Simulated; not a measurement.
## Geometry relaxation of AlH2ClOF2

The run: geometry relaxation of AlH2ClOF2. Method and program: RKS PBE0-D4/def2-SVP.

The input holds or restrains some coordinates. Forces given for the steps count only the free coordinates. Figures and captions count atoms from 1; the log counts them from 0 in places.

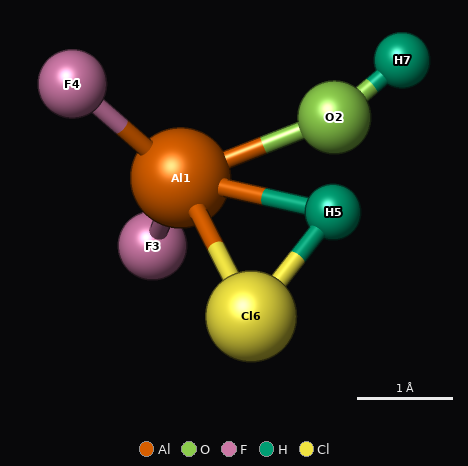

Fig. 1: The input geometry (ball-and-stick view, seen at a tilt; atoms are numbered from 1 in the order of the input). Sticks mark near contacts. Bond lengths as drawn: Al–Cl 2.21 Å, Al–F 1.64 Å, Al–H 1.89 Å, Al–O 1.74 Å, Cl–H 1.50 Å and H–O 0.95 Å.

### Summary

| quantity | value |
| --- | --- |
| outcome | converged under the restraints of the input |
| total energy | −26612.6641 eV |
| mean-field energy | −26612.5452 eV |
| dispersion energy | −0.1189 eV |
| SCF solution under orbital rotations | stable |
| largest force (length of the vector) at the end, held atoms and coordinates included | 1.800 eV/Å |
| dipole moment | 4.03 D |
| hardware | 4 threads of AMD EPYC, 15 GiB of memory available, shared host |
| wall time | 12 s (CPU time 33 s) |
| peak memory | 0.2 GiB |

### Input file
```yaml
crystal:
  periodic: [false, false, false]
  atoms:
    - {symbol: Al, position_ang: [-0.316000, -0.643800, 0.164100]}
    - {symbol: O, position_ang: [-0.227900, 1.038400, -0.286900]}
    - {symbol: F, position_ang: [-0.831800, -1.612600, -1.060400]}
    - {symbol: F, position_ang: [-0.915700, -0.877600, 1.677300]}
    - {symbol: H, position_ang: [0.993800, 0.681800, -0.152000]}
    - {symbol: Cl, position_ang: [1.883700, -0.475000, 0.188200]}
    - {symbol: H, position_ang: [-0.586000, 1.888900, -0.530300]}
basis:
  gaussian: {orbitals: def2-SVP}
hamiltonian: {xc: pbe0, dispersion: d4}
relax: {f_tol: 0.04, max_steps: 150, escape_saddle: false, constraints: [{distance: [0, 5]}, {distance: [1, 4]}, {distance: [0, 1]}, {distance: [4, 5]}]}
```

Run as:
```bash
dft run in.yaml --threads 4 --pin off --events-out ev --progress --plain --max-ram 9574MiB
```

### Output
```
Functional definition: PBE0
  name "PBE0"
  cite "Adamo & Barone, J. Chem. Phys. 110, 6158 (1999) doi:10.1063/1.478522"
  cite "Perdew, Burke & Ernzerhof, Phys. Rev. Lett. 77, 3865 (1996) doi:10.1103/PhysRevLett.77.3865"
  parent pbe
  parameter a = 0.25
  parameter kappa = 0.804
  parameter beta = 0.06672455060314922
  exchange = (1 - a)*pbe_x(kappa = kappa, mu = beta*pi^2/3) + a*exact_x
  correlation = pbe_c(beta = beta)
862 factors; integrals over basis functions are off by at most 3.0e-4 eV
mean field evaluation 1: about -26606.1069 eV, gradient 6.3e1 eV
mean field evaluation 2: about -26598.2653 eV, gradient 9.4e1 eV
mean field evaluation 4: about -26612.4085 eV, gradient 1.8e0 eV
mean field evaluation 8: about -26612.4320 eV, gradient 1.3e-2 eV
mean field -26612.43204443 eV, -977.9888390785 hartree, gradient 1.2e-5 eV, S^2 0.000000; 0 other end points of the search recorded, 0 dependent functions left out
the calculation of the forces begins
reference -26612.43207339 eV, -977.9888401428 hartree; 29, 29 occupied and 59, 59 virtual orbitals, 862 factors
relax step   1: F+E_penalty+E_count = -26612.55087111 eV  Δ(F+E_penalty+E_count) = +0.000e0 eV  max|allowed force component| = 7.782e-1 eV/Å  Δτ_max = 0.0000 Å  (25 SCF iters, accepted)
  distance Al 0 - Cl 5 held at 2.206299 Å   reaction = -8.4418e-1 eV/Å
  distance O 1 - H 4 held at 1.279810 Å   reaction = +8.6460e-1 eV/Å
  distance Al 0 - O 1 held at 1.743835 Å   reaction = -6.7111e-1 eV/Å
  distance H 4 - Cl 5 held at 1.498614 Å   reaction = -7.4652e-1 eV/Å
these checks for a lower state are left out or cut short: starts, cluster_reference, orbital_swaps, neighbouring_geometries, increment
862 factors; integrals over basis functions are off by at most 3.1e-4 eV
mean field evaluation 16: about -26612.4694 eV, gradient 3.2e0 eV
mean field -26612.50774874 eV, -977.9916211605 hartree, gradient 9.0e-6 eV, S^2 0.000000; 0 other end points of the search recorded, 0 dependent functions left out
[... from here on the field's lines of each further geometry are left out, up to the last ...]
relax step   2: F+E_penalty+E_count = -26612.62662309 eV  Δ(F+E_penalty+E_count) = -7.575e-2 eV  max|allowed force component| = 2.070e-1 eV/Å  Δτ_max = 0.0736 Å  (28 SCF iters, accepted)
relax step   3: F+E_penalty+E_count = -26612.63605510 eV  Δ(F+E_penalty+E_count) = -9.432e-3 eV  max|allowed force component| = 1.418e-1 eV/Å  Δτ_max = 0.0309 Å  (28 SCF iters, accepted)
relax step   4: F+E_penalty+E_count = -26612.63954772 eV  Δ(F+E_penalty+E_count) = -3.493e-3 eV  max|allowed force component| = 6.842e-1 eV/Å  Δτ_max = 0.0910 Å  (28 SCF iters, accepted)
relax step   5: F+E_penalty+E_count = -26612.55986564 eV  Δ(F+E_penalty+E_count) = +7.968e-2 eV  max|allowed force component| = 1.637e0 eV/Å  Δτ_max = 0.1952 Å  (34 SCF iters, rejected (line search))
relax step   6: F+E_penalty+E_count = -26612.65287621 eV  Δ(F+E_penalty+E_count) = -1.333e-2 eV  max|allowed force component| = 1.490e-1 eV/Å  Δτ_max = 0.0975 Å  (28 SCF iters, accepted)
relax step   7: F+E_penalty+E_count = -26612.65837583 eV  Δ(F+E_penalty+E_count) = -5.500e-3 eV  max|allowed force component| = 7.881e-2 eV/Å  Δτ_max = 0.0529 Å  (28 SCF iters, accepted)
relax step   8: F+E_penalty+E_count = -26612.65638686 eV  Δ(F+E_penalty+E_count) = +1.989e-3 eV  max|allowed force component| = 6.265e-1 eV/Å  Δτ_max = 0.1173 Å  (29 SCF iters, rejected (line search))
relax step   9: F+E_penalty+E_count = -26612.66221911 eV  Δ(F+E_penalty+E_count) = -3.843e-3 eV  max|allowed force component| = 5.315e-2 eV/Å  Δτ_max = 0.0587 Å  (28 SCF iters, accepted)
relax step  10: F+E_penalty+E_count = -26612.66133701 eV  Δ(F+E_penalty+E_count) = +8.821e-4 eV  max|allowed force component| = 3.685e-1 eV/Å  Δτ_max = 0.0744 Å  (28 SCF iters, rejected (line search))
the calculation of the forces begins
reference -26612.54516549 eV, -977.9929962006 hartree; 29, 29 occupied and 59, 59 virtual orbitals, 862 factors
relax step  11: F+E_penalty+E_count = -26612.66406883 eV  Δ(F+E_penalty+E_count) = -1.850e-3 eV  max|allowed force component| = 3.072e-2 eV/Å  Δτ_max = 0.0372 Å  (27 SCF iters, accepted)
  distance Al 0 - Cl 5 held at 2.206299 Å   reaction = -8.9318e-1 eV/Å
  distance O 1 - H 4 held at 1.279810 Å   reaction = +5.9637e-1 eV/Å
  distance Al 0 - O 1 held at 1.743835 Å   reaction = -1.4471e0 eV/Å
  distance H 4 - Cl 5 held at 1.498614 Å   reaction = -9.5940e-1 eV/Å
862 factors; integrals over basis functions are off by at most 3.0e-4 eV
mean field evaluation 96: about -26612.5451 eV, gradient 2.3e-2 eV
```

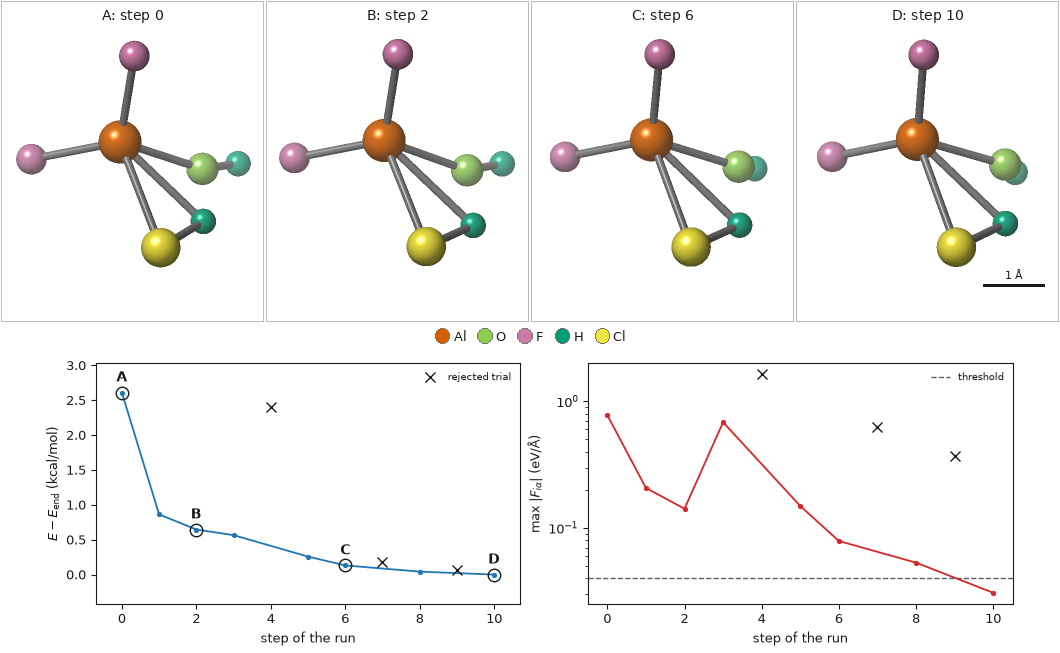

Fig. 2: Frames of the restrained relaxation (ball-and-stick view, seen at a tilt) above the curves, on which the letters mark them (the first geometry is step 0 here and step 1 in the log).

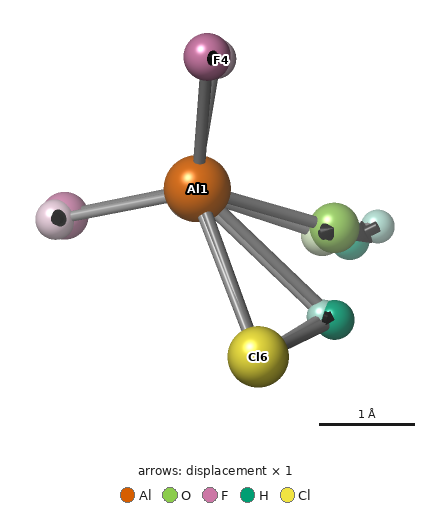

Fig. 3: Start (faint) and end (solid) with the displacements as black arrows, at true length (ball-and-stick view, seen at a tilt). The two geometries are laid on each other by the best rigid fit. H7 moves most after the best rigid fit: 0.33 Å. Largest moves by element: H 0.33 Å, O 0.19 Å, F 0.17 Å, Al 0.06 Å, Cl 0.04 Å. Among the contacts that change: Al1–H5 1.890 → 2.001 Å, Al1–F3 1.644 → 1.660 Å, O2–H7 0.954 → 0.963 Å. Among the angles that change: Al1–O2–H7 155.0° → 132.1°, Al1–Cl6–H5 57.6° → 62.0°, Al1–H5–Cl6 80.3° → 76.7°. Over 10 geometry steps the energy falls by 2.61 kcal/mol. Largest force component: 0.78 eV/Å at the start, 0.031 eV/Å at the end. The line search rejected the trial steps at points 4, 7, 9 (counted from 0) and went back. (Atoms are counted from 1 in the order of the input.)

```
mean field -26612.54513684 eV, -977.9929951480 hartree, gradient 1.0e-5 eV, S^2 0.000000; 1 other end points of the search recorded, 0 dependent functions left out
the calculation of the forces begins
reference -26612.54516549 eV, -977.9929962006 hartree; 29, 29 occupied and 59, 59 virtual orbitals, 862 factors
Total energy: -26612.66409747 eV, -977.9973668705 hartree
Atom 0 at    -0.338343    -0.615415     0.208042 Å, force    -1.009795    -1.464836     0.272458 eV/Å
Atom 1 at    -0.183619     1.092368    -0.108972 Å, force     0.690386     1.291688    -0.281705 eV/Å
Atom 2 at    -0.920670    -1.469580    -1.090391 Å, force    -0.001756     0.008028     0.000709 eV/Å
Atom 3 at    -0.897188    -0.999739     1.719281 Å, force     0.002387    -0.001020     0.000366 eV/Å
Atom 4 at     1.057527     0.780353    -0.119783 Å, force    -1.119005     0.914914    -0.175704 eV/Å
Atom 5 at     1.861470    -0.451247     0.167757 Å, force     1.415613    -0.718056     0.167482 eV/Å
Atom 6 at    -0.579078     1.663361    -0.775934 Å, force     0.022170    -0.030719     0.016393 eV/Å
Dipole moment:     0.215898     0.727694    -0.357519 e Å
```

### Trajectory as extended XYZ (Å, eV, eV/Å), 11 frames, from step=1 to step=11
```
7
Properties=species:S:1:pos:R:3:forces:R:3 step=1 energy=-26612.55087
Al   -0.3160   -0.6438    0.1641   -1.2024  -0.9289   0.2113
O    -0.2279    1.0384   -0.2869    1.1813   0.1648  -0.0012
F    -0.8318   -1.6126   -1.0604   -0.1119  -0.3312  -0.3011
F    -0.9157   -0.8776    1.6773   -0.1351  -0.1341   0.4174
H     0.9938    0.6818   -0.1520   -0.6189   1.5953  -0.4512
Cl    1.8837   -0.4750    0.1882    0.9377  -0.4525   0.1510
H    -0.5860    1.8889   -0.5303   -0.0508   0.0865  -0.0262
7
Properties=species:S:1:pos:R:3:forces:R:3 step=2 energy=-26612.62662
Al   -0.3422   -0.6518    0.1654   -0.9204  -0.9367   0.2216
O    -0.2077    1.0280   -0.2832    1.0392   0.8338  -0.1887
F    -0.8421   -1.6370   -1.0607   -0.1065  -0.1723  -0.1474
F    -0.9271   -0.8981    1.6889   -0.1182  -0.0747   0.2070
H     1.0342    0.7414   -0.1670   -1.0475   1.0027  -0.3037
Cl    1.8558   -0.4619    0.1835    1.2854  -0.5939   0.2003
H    -0.5709    1.8794   -0.5269   -0.1320  -0.0589   0.0110
7
Properties=species:S:1:pos:R:3:forces:R:3 step=3 energy=-26612.63605
Al   -0.3432   -0.6556    0.1664   -0.9684  -1.0260   0.2444
O    -0.1938    1.0232   -0.2812    0.9695   1.0505  -0.2509
F    -0.8552   -1.6427   -1.0609   -0.0374  -0.0592  -0.0169
F    -0.9409   -0.9027    1.6911   -0.0395  -0.0422   0.0421
H     1.0548    0.7638   -0.1726   -1.1808   0.8287  -0.2601
Cl    1.8538   -0.4538    0.1809    1.3983  -0.6681   0.2239
H    -0.5754    1.8678   -0.5237   -0.1418  -0.0837   0.0176
7
Properties=species:S:1:pos:R:3:forces:R:3 step=4 energy=-26612.63955
Al   -0.3415   -0.6393    0.1745   -0.9642  -1.1176   0.2868
O    -0.1790    1.0504   -0.2250    1.1911   0.2747   0.1284
F    -0.8733   -1.6037   -1.0615   -0.0413  -0.0424  -0.0866
F    -0.9371   -0.9320    1.6914   -0.0263  -0.0140   0.0638
H     1.0682    0.7697   -0.1631   -1.0870   0.8448  -0.2149
Cl    1.8573   -0.4580    0.1773    1.3628  -0.6297   0.1914
H    -0.5945    1.8129   -0.5937   -0.4351   0.6842  -0.3690
7
Properties=species:S:1:pos:R:3:forces:R:3 step=5 energy=-26612.55987 accepted=F
Al   -0.3349   -0.6067    0.1935   -1.0479  -1.5954   0.5380
O    -0.1410    1.1009   -0.1022   -0.8027   2.7556  -1.9911
F    -0.9149   -1.5202   -1.0643    0.0127   0.1224  -0.1119
F    -0.9293   -0.9975    1.6950    0.0671   0.0812  -0.0638
H     1.0976    0.7807   -0.1400   -1.0489   0.8450  -0.1524
Cl    1.8669   -0.4674    0.1701    1.4144  -0.6847   0.1444
H    -0.6443    1.7104   -0.7521    1.4053  -1.5241   1.6368
7
Properties=species:S:1:pos:R:3:forces:R:3 step=6 energy=-26612.65288
Al   -0.3345   -0.6273    0.1887   -1.0790  -1.3417   0.2424
O    -0.1632    1.0693   -0.1762    0.5735   1.1860  -0.2734
F    -0.8973   -1.5524   -1.0715    0.0298   0.0577   0.0287
F    -0.9308   -0.9599    1.7001    0.0306   0.0134  -0.0118
H     1.0817    0.7740   -0.1453   -1.0519   0.8662  -0.2395
Cl    1.8656   -0.4626    0.1745    1.3480  -0.6332   0.1896
H    -0.6212    1.7590   -0.6703    0.1490  -0.1484   0.0640
7
Properties=species:S:1:pos:R:3:forces:R:3 step=7 energy=-26612.65838
Al   -0.3363   -0.6236    0.1965   -1.0363  -1.3546   0.2720
O    -0.1706    1.0776   -0.1495    0.6471   1.1730  -0.2482
F    -0.9036   -1.5181   -1.0815    0.0038   0.0167   0.0067
F    -0.9161   -0.9739    1.7093    0.0086  -0.0024  -0.0082
H     1.0721    0.7720   -0.1423   -1.0680   0.8964  -0.2055
Cl    1.8638   -0.4597    0.1773    1.3660  -0.6610   0.1731
H    -0.6092    1.7258   -0.7097    0.0788  -0.0681   0.0101
7
Properties=species:S:1:pos:R:3:forces:R:3 step=8 energy=-26612.65639 accepted=F
Al   -0.3372   -0.6141    0.2145   -1.0258  -1.5007   0.2758
O    -0.1855    1.0951   -0.0964    0.3853   1.8054  -0.9096
F    -0.9224   -1.4500   -1.0950   -0.0009  -0.0019   0.0182
F    -0.8913   -1.0087    1.7252    0.0037  -0.0012  -0.0200
H     1.0534    0.7751   -0.1214   -1.1266   0.9573  -0.1472
Cl    1.8627   -0.4518    0.1712    1.4143  -0.7353   0.1564
H    -0.5797    1.6544   -0.7981    0.3500  -0.5238   0.6265
7
Properties=species:S:1:pos:R:3:forces:R:3 step=9 energy=-26612.66222
Al   -0.3387   -0.6196    0.2035   -1.0013  -1.4122   0.2649
O    -0.1768    1.0856   -0.1236    0.6659   1.2701  -0.2699
F    -0.9151   -1.4911   -1.0861   -0.0005   0.0159   0.0027
F    -0.9063   -0.9904    1.7152    0.0043  -0.0016   0.0007
H     1.0663    0.7813   -0.1284   -1.1237   0.8727  -0.1820
Cl    1.8611   -0.4536    0.1698    1.4219  -0.7088   0.1754
H    -0.5903    1.6879   -0.7503    0.0334  -0.0361   0.0082
7
Properties=species:S:1:pos:R:3:forces:R:3 step=10 energy=-26612.66134 accepted=F
Al   -0.3331   -0.6116    0.2125   -1.0795  -1.5421   0.2829
O    -0.1919    1.0997   -0.0914    0.5706   1.5416  -0.6393
F    -0.9277   -1.4452   -1.0943    0.0191   0.0039   0.0062
F    -0.8885   -1.0077    1.7219    0.0141  -0.0071   0.0016
H     1.0454    0.7731   -0.1109   -1.0937   1.0220  -0.1708
Cl    1.8667   -0.4492    0.1671    1.3723  -0.7232   0.1509
H    -0.5710    1.6411   -0.8049    0.1971  -0.2952   0.3685
7
Properties=species:S:1:pos:R:3:forces:R:3 step=11 energy=-26612.66407
Al   -0.3383   -0.6154    0.2080   -1.0098  -1.4648   0.2725
O    -0.1836    1.0924   -0.1090    0.6904   1.2917  -0.2817
F    -0.9207   -1.4696   -1.0904   -0.0018   0.0080   0.0007
F    -0.8972   -0.9997    1.7193    0.0024  -0.0010   0.0004
H     1.0575    0.7804   -0.1198   -1.1190   0.9149  -0.1757
Cl    1.8615   -0.4512    0.1678    1.4156  -0.7181   0.1675
H    -0.5791    1.6634   -0.7759    0.0222  -0.0307   0.0164
```
